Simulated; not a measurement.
Geometry relaxation of Ti6C (part 1 of 2)

Ti6C (slab, 7 atoms in the cell), computed with DFT PBE, scalar-relativistic, plane waves, PAW, PAW set soft_1, no spin polarisation.

The structure derives from an entry of the Crystallography Open Database. The input holds or restrains some coordinates. Figures and captions count atoms from 1; the log counts them from 0 in places.

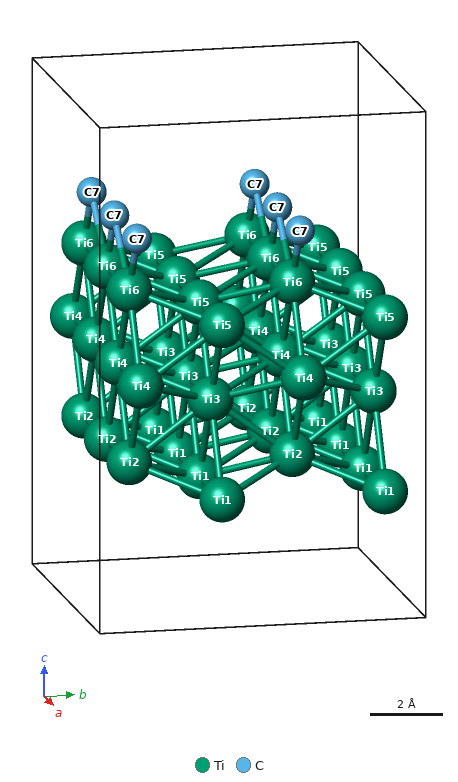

The input geometry (ball-and-stick view of the 3 × 2 repeat of the cell, with the vacuum cut short, seen slightly off an axis; atoms are numbered from 1 in the order of the input). Near neighbours in the crystal (not all of them lie inside the picture): Ti has 8 Ti at 2.88 to 2.94 Å; Ti has 10 Ti at 2.83 to 2.94 Å; Ti has 12 Ti at 2.83 to 2.94 Å; Ti has 2 C at 1.95 to 2.58 Å and 8 Ti at 2.83 to 2.94 Å; C has 2 Ti at 1.95 to 2.58 Å.

The input:
```yaml
crystal:
  lattice:
    - [2.9381632086, 0.0, 0.0]
    - [0.0, 4.6504654178, 0.0]
    - [0.0, 0.0, 21.2842240647]
  atoms:
    - { symbol: Ti, position: [0.0, 0.75, 0.1879326203] }
    - { symbol: Ti, position: [0.5, 0.25, 0.2277825419] }
    - { symbol: Ti, position: [0.5, 0.75, 0.3074823851] }
    - { symbol: Ti, position: [0.0, 0.25, 0.3461291958] }
    - { symbol: Ti, position: [0.0, 0.75, 0.4220680041] }
    - { symbol: Ti, position: [0.5, 0.25, 0.4596937166] }
    - { symbol: C, position: [0.8333333333, 0.25, 0.5388796461] }
basis:
  ecutwfc: 420
kpoints:
  mp_grid: { grid: [9, 6, 1] }
hamiltonian:
  xc: pbe
  pseudopotentials: { kind: paw, paw: { folder: soft_1 } }
scf:
  occupations: { method: gaussian, width: 0.1 }
output:
  forces: true
  eigenvalues: true
relax:
  adjacent_minimum: "off"
  f_tol: 0.025
  max_steps: 16
  constraints: [{ sites: [0, 1, 2, 3, 4, 5] }, { sites: [6], fix: xy }]
efield:
  axis: 3
  dipole_correction: true
  ramp_width: 0.04
```

Run on 2 threads of Arm Neoverse V2, 24 GiB of memory available, shared host.

Command:
```bash
dft run input.yaml --threads 2 --pin off --max-ram 6144MiB --backend cpu --events-out ev --progress --plain --runs-dir out
```

Output:
```
Engine: dft, aarch64-unknown-linux-gnu
Pseudopotentials: kind: paw
Pseudopotential: Ti, paw, valence charge 12, recommended cutoff 420 eV (normal), [file]
Pseudopotential: C, paw, valence charge 4, recommended cutoff 420 eV (normal), [file]
Functional definition: PBE
  parameter kappa = 0.804
  parameter beta = 0.06672455060314922
  exchange = pbe_x(kappa = kappa, mu = beta*pi^2/3)
  correlation = pbe_c(beta = beta)
Crystal: 7 atoms, lattice volume = 290.824 Å³
Basis set: ecut = 420 eV, 5681 PW (Γ), exchange–correlation on 40×64×288 points (8 copies of the dense FFT grid, shifted against one another)
Bands: 46, of which v1, the nominal top of the filled ones, is band 38 counted from 1 (37 counted from 0)
Symmetry: 2 space group operations
Space group: Pm (ITA 6), of the structure as read, at distance tolerance 6.6e-5 Å
k-points: 20 of 54 (time reversal used)
Non-local potential: Ti, projectors of the file, l = 0: 3, l = 1: 2, l = 2: 3, l = 3: 1
Non-local potential: C, projectors of the file, l = 0: 2, l = 1: 2, l = 2: 1
PAW form: soft (Blöchl's): semilocal exchange-correlation on the pseudo side does not see the compensation charge
PAW one-centre angular grid: Ti, 590 points (default); XC on 64 Gauss nodes
PAW one-centre angular grid: C, 110 points (default); XC on 64 Gauss nodes
Initial density: superposition of atomic densities (neutral atoms: chi_scale 0, normalization atom)
Initial wavefunctions: pseudopotential atomic-orbital guess
Functional: x = pbe(κ = 0.804, μ = 0.2195149727645171), c = pbe(β = 0.06672455060314922)
SCF iter   1: F=—  HF=-15246.471343 eV  |F-HF|=—  |Δ(HF+E_count)|=         —  Δρ=5.22e-2  dr2=7.71e1  ethr=3.10e-3  p=-0.000 e·Å  D=-1.52e-7 V/Å  ΔV_dip=0.00 eV  dr2_dipole=2.41e1  V_vac-E_F(+/−)=8.20/8.20 eV  ⟨swp⟩=9.5  Hψ=4525  notcnv=0
efield: sawtooth ramp at fractional position 0.8434 (placed from the atoms, in the widest stretch of the axis that holds none; the zero of the levels goes with the place), width 0.0400; the density the first Hamiltonian is built on has a dipole p = -0.000 e·Å; the dipole correction subtracts the counter field D = -1.52e-7 V/Å, which shifts the + side's vacuum level by +0.00 eV against the − side's; the planar-averaged density in the ramp window peaks in size at 4.2e-7 e/Å³
preconditioner: auto → LDOS  [metal: Δε(μ)=0.037 eV  Ē_g=2.973 eV  σ=0.100 eV  W_gap=0.21  n_scr=42 (ndim 8)  ℏωp=11.5 eV  f_vac=0.507  D(μ)=9.35/eV (n_scr^D=56)  β→1.0]
SCF iter   2: F=—  HF=-15245.433015 eV  |F-HF|=—  |Δ(HF+E_count)|=    1.04e0  Δρ=6.62e-2  dr2=1.24e2  ethr=3.10e-3  p=-0.492 e·Å  D=-3.06e-1 V/Å  ΔV_dip=6.52 eV  dr2_dipole=6.84e1  V_vac-E_F(+/−)=7.21/0.68 eV  ⟨swp⟩=8.3  Hψ=3919  notcnv=0  defer=26
SCF iter   3: F=—  HF=-15242.070720 eV  |F-HF|=—  |Δ(HF+E_count)|=    3.36e0  Δρ=1.60e-2  dr2=2.59e0  ethr=3.10e-3  p=-0.178 e·Å  D=-1.11e-1 V/Å  ΔV_dip=2.35 eV  dr2_dipole=1.24e0  V_vac-E_F(+/−)=7.03/4.67 eV  ⟨swp⟩=7.2  Hψ=2610  notcnv=0  defer=22
SCF iter   4: F=—  HF=-15242.042222 eV  |F-HF|=—  |Δ(HF+E_count)|=   2.85e-2  Δρ=8.98e-3  dr2=1.95e0  ethr=3.10e-3  p=-0.192 e·Å  D=-1.19e-1 V/Å  ΔV_dip=2.54 eV  dr2_dipole=1.17e0  V_vac-E_F(+/−)=7.02/4.48 eV  ⟨swp⟩=2.4  Hψ=1249  notcnv=0  defer=23
SCF iter   5: F=—  HF=-15242.002284 eV  |F-HF|=—  |Δ(HF+E_count)|=   3.99e-2  Δρ=2.57e-3  dr2=3.58e-2  ethr=2.57e-3  p=-0.222 e·Å  D=-1.38e-1 V/Å  ΔV_dip=2.94 eV  dr2_dipole=3.52e-4  V_vac-E_F(+/−)=6.91/3.96 eV  ⟨swp⟩=2.3  Hψ=1152  notcnv=0  defer=21
SCF iter   6: F=—  HF=-15242.001269 eV  |F-HF|=—  |Δ(HF+E_count)|=   1.01e-3  Δρ=2.40e-3  dr2=1.89e-1  ethr=4.72e-5  p=-0.232 e·Å  D=-1.45e-1 V/Å  ΔV_dip=3.08 eV  dr2_dipole=1.09e-1  V_vac-E_F(+/−)=6.83/3.75 eV  ⟨swp⟩=2.9  Hψ=1400  notcnv=0  defer=20
SCF iter   7: F=—  HF=-15241.999692 eV  |F-HF|=—  |Δ(HF+E_count)|=   1.58e-3  Δρ=8.96e-4  dr2=3.27e-3  ethr=4.72e-5  p=-0.223 e·Å  D=-1.39e-1 V/Å  ΔV_dip=2.96 eV  dr2_dipole=6.16e-4  V_vac-E_F(+/−)=6.74/3.78 eV  ⟨swp⟩=1.9  Hψ=1084  notcnv=0  defer=20
SCF iter   8: F=—  HF=-15242.000160 eV  |F-HF|=—  |Δ(HF+E_count)|=   4.68e-4  Δρ=4.98e-4  dr2=3.17e-3  ethr=4.31e-6  p=-0.224 e·Å  D=-1.39e-1 V/Å  ΔV_dip=2.97 eV  dr2_dipole=1.74e-3  V_vac-E_F(+/−)=6.74/3.77 eV  ⟨swp⟩=2.4  Hψ=1257  notcnv=0  defer=20
SCF iter   9: F=—  HF=-15242.000267 eV  |F-HF|=—  |Δ(HF+E_count)|=   1.06e-4  Δρ=1.92e-4  dr2=2.14e-4  ethr=4.18e-6  p=-0.225 e·Å  D=-1.40e-1 V/Å  ΔV_dip=2.98 eV  dr2_dipole=8.45e-5  V_vac-E_F(+/−)=6.73/3.75 eV  ⟨swp⟩=1.9  Hψ=1041  notcnv=0  defer=19
SCF iter  10: F=—  HF=-15242.000320 eV  |F-HF|=—  |Δ(HF+E_count)|=   5.36e-5  Δρ=8.61e-5  dr2=3.92e-5  ethr=2.81e-7  p=-0.225 e·Å  D=-1.40e-1 V/Å  ΔV_dip=2.99 eV  dr2_dipole=3.71e-7  V_vac-E_F(+/−)=6.71/3.73 eV  ⟨swp⟩=2.0  Hψ=1222  notcnv=0  defer=19
SCF iter  11: F=-15242.000323 eV  HF=-15242.000332 eV  |F-HF|=8.57e-6  |Δ(HF+E_count)|=   1.16e-5  Δρ=3.81e-5  dr2=9.52e-6  ethr=2.06e-8  p=-0.225 e·Å  D=-1.40e-1 V/Å  ΔV_dip=2.99 eV  dr2_dipole=3.76e-6  V_vac-E_F(+/−)=6.71/3.73 eV  ⟨swp⟩=17.5  Hψ=4912  notcnv=0
SCF 1 converged in 11 iterations: F = -15242.000323 eV  dr2 = 9.52e-6
  greatest PAW one-centre occupation: 0.999 electrons in one spin orbital (limit 2), on the Ti atom at site 2 (counted from 0), in its partial waves of l = 0
relax step   1: F+E_penalty+E_count = -15242.00032327 eV  Δ(F+E_penalty+E_count) = +0.000e0 eV  max|allowed force component| = 2.369e0 eV/Å  Δτ_max = 0.0000 Å  (11 SCF iters, dr2 threshold 1.56e-5 eV, accepted)
Initial density: handed on by an earlier stage of this run
Initial wavefunctions: those handed on with the density
iter 1 solved again at ethr=2.59e-3 eV; its pass at ethr=3.10e-3 eV (dr2=1.97e0 eV) is discarded
SCF iter   1: F=—  HF=-15242.305897 eV  |F-HF|=—  |Δ(HF+E_count)|=         —  Δρ=9.91e-3  dr2=2.06e0  ethr=2.59e-3  p=-0.225 e·Å  D=-1.40e-1 V/Å  ΔV_dip=2.99 eV  dr2_dipole=8.29e-1  V_vac-E_F(+/−)=6.75/3.77 eV  ⟨swp⟩=1.1  Hψ=2816  notcnv=0  defer=15
efield: sawtooth ramp at fractional position 0.8434 (handed on by an earlier solve), width 0.0400; the density the first Hamiltonian is built on has a dipole p = -0.225 e·Å; the dipole correction subtracts the counter field D = -1.40e-1 V/Å, which shifts the + side's vacuum level by +2.99 eV against the − side's; the planar-averaged density in the ramp window peaks in size at 2.9e-6 e/Å³
preconditioner: auto → LDOS  [metal: Δε(μ)=0.018 eV  Ē_g=2.631 eV  σ=0.100 eV  W_gap=0.10  n_scr=42 (ndim 8)  ℏωp=11.5 eV  f_vac=0.527  D(μ)=11.41/eV (n_scr^D=90)  β→1.0]
SCF iter   2: F=—  HF=-15242.260684 eV  |F-HF|=—  |Δ(HF+E_count)|=   4.52e-2  Δρ=5.80e-3  dr2=3.65e-1  ethr=2.59e-3  p=-0.224 e·Å  D=-1.39e-1 V/Å  ΔV_dip=2.97 eV  dr2_dipole=1.40e-1  V_vac-E_F(+/−)=6.68/3.71 eV  ⟨swp⟩=2.1  Hψ=1284  notcnv=0  defer=15
SCF iter   3: F=—  HF=-15242.247281 eV  |F-HF|=—  |Δ(HF+E_count)|=   1.34e-2  Δρ=1.99e-3  dr2=4.66e-2  ethr=4.81e-4  p=-0.221 e·Å  D=-1.38e-1 V/Å  ΔV_dip=2.93 eV  dr2_dipole=1.35e-2  V_vac-E_F(+/−)=6.66/3.73 eV  ⟨swp⟩=2.0  Hψ=1419  notcnv=0  defer=15
SCF iter   4: F=—  HF=-15242.245112 eV  |F-HF|=—  |Δ(HF+E_count)|=   2.17e-3  Δρ=8.90e-4  dr2=4.54e-3  ethr=6.13e-5  p=-0.219 e·Å  D=-1.36e-1 V/Å  ΔV_dip=2.90 eV  dr2_dipole=9.43e-7  V_vac-E_F(+/−)=6.63/3.73 eV  ⟨swp⟩=2.1  Hψ=1217  notcnv=0  defer=15
SCF iter   5: F=—  HF=-15242.244893 eV  |F-HF|=—  |Δ(HF+E_count)|=   2.19e-4  Δρ=2.67e-4  dr2=5.37e-4  ethr=5.98e-6  p=-0.217 e·Å  D=-1.35e-1 V/Å  ΔV_dip=2.88 eV  dr2_dipole=2.44e-4  V_vac-E_F(+/−)=6.60/3.73 eV  ⟨swp⟩=2.4  Hψ=1230  notcnv=0  defer=13
SCF iter   6: F=—  HF=-15242.244925 eV  |F-HF|=—  |Δ(HF+E_count)|=   3.24e-5  Δρ=1.38e-4  dr2=2.39e-4  ethr=7.07e-7  p=-0.216 e·Å  D=-1.35e-1 V/Å  ΔV_dip=2.87 eV  dr2_dipole=1.05e-4  V_vac-E_F(+/−)=6.59/3.73 eV  ⟨swp⟩=2.0  Hψ=1212  notcnv=0  defer=13
SCF iter   7: F=-15242.244912 eV  HF=-15242.244930 eV  |F-HF|=1.78e-5  |Δ(HF+E_count)|=   4.68e-6  Δρ=4.08e-5  dr2=1.81e-5  ethr=1.32e-7  p=-0.216 e·Å  D=-1.34e-1 V/Å  ΔV_dip=2.86 eV  dr2_dipole=3.57e-6  V_vac-E_F(+/−)=6.59/3.73 eV  ⟨swp⟩=10.7  Hψ=3468  notcnv=0
SCF 2 converged in 7 iterations: F = -15242.244912 eV  dr2 = 1.81e-5
relax step   2: F+E_penalty+E_count = -15242.24491216 eV  Δ(F+E_penalty+E_count) = -2.446e-1 eV  max|allowed force component| = 1.603e0 eV/Å  Δτ_max = 0.1202 Å  (7 SCF iters, dr2 threshold 1.00e-4 eV, accepted)
SCF iter   1: F=—  HF=-15242.504543 eV  |F-HF|=—  |Δ(HF+E_count)|=         —  Δρ=1.53e-2  dr2=3.32e0  ethr=3.10e-3  p=-0.216 e·Å  D=-1.34e-1 V/Å  ΔV_dip=2.86 eV  dr2_dipole=9.93e-1  V_vac-E_F(+/−)=6.63/3.78 eV  ⟨swp⟩=3.5  Hψ=1849  notcnv=0  defer=14
efield: sawtooth ramp at fractional position 0.8434 (handed on by an earlier solve), width 0.0400; the density the first Hamiltonian is built on has a dipole p = -0.216 e·Å; the dipole correction subtracts the counter field D = -1.34e-1 V/Å, which shifts the + side's vacuum level by +2.86 eV against the − side's; the planar-averaged density in the ramp window peaks in size at 2.9e-6 e/Å³
preconditioner: auto → LDOS  [metal: Δε(μ)=0.018 eV  Ē_g=2.744 eV  σ=0.100 eV  W_gap=0.10  n_scr=42 (ndim 8)  ℏωp=11.5 eV  f_vac=0.533  D(μ)=9.92/eV (n_scr^D=64)  β→1.0]
SCF iter   2: F=—  HF=-15242.365364 eV  |F-HF|=—  |Δ(HF+E_count)|=   1.39e-1  Δρ=9.00e-3  dr2=4.05e-1  ethr=3.10e-3  p=-0.203 e·Å  D=-1.26e-1 V/Å  ΔV_dip=2.69 eV  dr2_dipole=6.52e-2  V_vac-E_F(+/−)=6.42/3.73 eV  ⟨swp⟩=2.1  Hψ=1502  notcnv=0  defer=19
SCF iter   3: F=—  HF=-15242.324425 eV  |F-HF|=—  |Δ(HF+E_count)|=   4.09e-2  Δρ=2.95e-3  dr2=8.50e-2  ethr=5.33e-4  p=-0.204 e·Å  D=-1.27e-1 V/Å  ΔV_dip=2.71 eV  dr2_dipole=1.96e-2  V_vac-E_F(+/−)=6.45/3.74 eV  ⟨swp⟩=2.5  Hψ=1430  notcnv=0  defer=17
SCF iter   4: F=—  HF=-15242.317878 eV  |F-HF|=—  |Δ(HF+E_count)|=   6.55e-3  Δρ=9.37e-4  dr2=6.83e-3  ethr=1.12e-4  p=-0.203 e·Å  D=-1.26e-1 V/Å  ΔV_dip=2.69 eV  dr2_dipole=8.71e-4  V_vac-E_F(+/−)=6.42/3.74 eV  ⟨swp⟩=2.0  Hψ=1369  notcnv=0  defer=15
SCF iter   5: F=—  HF=-15242.317454 eV  |F-HF|=—  |Δ(HF+E_count)|=   4.24e-4  Δρ=2.01e-4  dr2=1.47e-4  ethr=8.98e-6  p=-0.202 e·Å  D=-1.26e-1 V/Å  ΔV_dip=2.67 eV  dr2_dipole=8.55e-8  V_vac-E_F(+/−)=6.41/3.74 eV  ⟨swp⟩=2.0  Hψ=1205  notcnv=0  defer=15
SCF iter   6: F=-15242.317457 eV  HF=-15242.317529 eV  |F-HF|=7.22e-5  |Δ(HF+E_count)|=   7.55e-5  Δρ=9.27e-5  dr2=6.74e-5  ethr=1.32e-7  p=-0.202 e·Å  D=-1.25e-1 V/Å  ΔV_dip=2.67 eV  dr2_dipole=1.76e-5  V_vac-E_F(+/−)=6.41/3.74 eV  ⟨swp⟩=11.1  Hψ=4780  notcnv=0
SCF 3 converged in 6 iterations: F = -15242.317457 eV  dr2 = 6.74e-5
relax step   3: F+E_penalty+E_count = -15242.31745725 eV  Δ(F+E_penalty+E_count) = -7.255e-2 eV  max|allowed force component| = 1.245e0 eV/Å  Δτ_max = 0.1987 Å  (6 SCF iters, dr2 threshold 1.00e-4 eV, accepted)
iter 1 solved again at ethr=9.21e-4 eV; its pass at ethr=3.10e-3 eV (dr2=7.00e-1 eV) is discarded
SCF iter   1: F=—  HF=-15242.387009 eV  |F-HF|=—  |Δ(HF+E_count)|=         —  Δρ=6.43e-3  dr2=6.62e-1  ethr=9.21e-4  p=-0.202 e·Å  D=-1.25e-1 V/Å  ΔV_dip=2.67 eV  dr2_dipole=2.23e-1  V_vac-E_F(+/−)=6.39/3.72 eV  ⟨swp⟩=1.0  Hψ=2598  notcnv=0  defer=15
efield: sawtooth ramp at fractional position 0.8434 (handed on by an earlier solve), width 0.0400; the density the first Hamiltonian is built on has a dipole p = -0.202 e·Å; the dipole correction subtracts the counter field D = -1.25e-1 V/Å, which shifts the + side's vacuum level by +2.67 eV against the − side's; the planar-averaged density in the ramp window peaks in size at 2.9e-6 e/Å³
preconditioner: auto → LDOS  [metal: Δε(μ)=0.004 eV  Ē_g=2.617 eV  σ=0.100 eV  W_gap=0.02  n_scr=42 (ndim 8)  ℏωp=11.5 eV  f_vac=0.533  D(μ)=11.70/eV (n_scr^D=98)  β→1.0]
SCF iter   2: F=—  HF=-15242.360527 eV  |F-HF|=—  |Δ(HF+E_count)|=   2.65e-2  Δρ=2.66e-3  dr2=2.37e-2  ethr=8.71e-4  p=-0.204 e·Å  D=-1.27e-1 V/Å  ΔV_dip=2.70 eV  dr2_dipole=6.82e-5  V_vac-E_F(+/−)=6.44/3.73 eV  ⟨swp⟩=2.1  Hψ=1325  notcnv=0  defer=15
SCF iter   3: F=—  HF=-15242.360332 eV  |F-HF|=—  |Δ(HF+E_count)|=   1.95e-4  Δρ=1.41e-3  dr2=1.92e-2  ethr=3.11e-5  p=-0.204 e·Å  D=-1.27e-1 V/Å  ΔV_dip=2.70 eV  dr2_dipole=3.76e-3  V_vac-E_F(+/−)=6.44/3.73 eV  ⟨swp⟩=2.8  Hψ=1820  notcnv=0  defer=15
SCF iter   4: F=—  HF=-15242.358968 eV  |F-HF|=—  |Δ(HF+E_count)|=   1.36e-3  Δρ=6.17e-4  dr2=2.64e-3  ethr=2.53e-5  p=-0.205 e·Å  D=-1.27e-1 V/Å  ΔV_dip=2.71 eV  dr2_dipole=2.66e-4  V_vac-E_F(+/−)=6.44/3.73 eV  ⟨swp⟩=2.0  Hψ=1113  notcnv=0  defer=15
SCF iter   5: F=—  HF=-15242.358701 eV  |F-HF|=—  |Δ(HF+E_count)|=   2.67e-4  Δρ=1.72e-4  dr2=2.39e-4  ethr=3.48e-6  p=-0.205 e·Å  D=-1.28e-1 V/Å  ΔV_dip=2.72 eV  dr2_dipole=1.75e-5  V_vac-E_F(+/−)=6.45/3.73 eV  ⟨swp⟩=2.0  Hψ=1101  notcnv=0  defer=15
SCF iter   6: F=-15242.358668 eV  HF=-15242.358685 eV  |F-HF|=1.62e-5  |Δ(HF+E_count)|=   1.63e-5  Δρ=5.93e-5  dr2=2.05e-5  ethr=1.32e-7  p=-0.205 e·Å  D=-1.28e-1 V/Å  ΔV_dip=2.72 eV  dr2_dipole=3.34e-7  V_vac-E_F(+/−)=6.45/3.73 eV  ⟨swp⟩=10.1  Hψ=4040  notcnv=0
SCF 4 converged in 6 iterations: F = -15242.358668 eV  dr2 = 2.05e-5
relax step   4: F+E_penalty+E_count = -15242.35866846 eV  Δ(F+E_penalty+E_count) = -4.121e-2 eV  max|allowed force component| = 4.713e-2 eV/Å  Δτ_max = 0.0721 Å  (6 SCF iters, dr2 threshold 1.00e-4 eV, accepted)
iter 1 solved again at ethr=2.70e-8 eV; its pass at ethr=3.10e-3 eV (dr2=2.05e-5 eV) is discarded
```

The PBE relaxation behind this (7 atoms in its input) took 83 s of wall time on 2 threads of Arm Neoverse V2. The machine was shared with other jobs. The program was a development build.
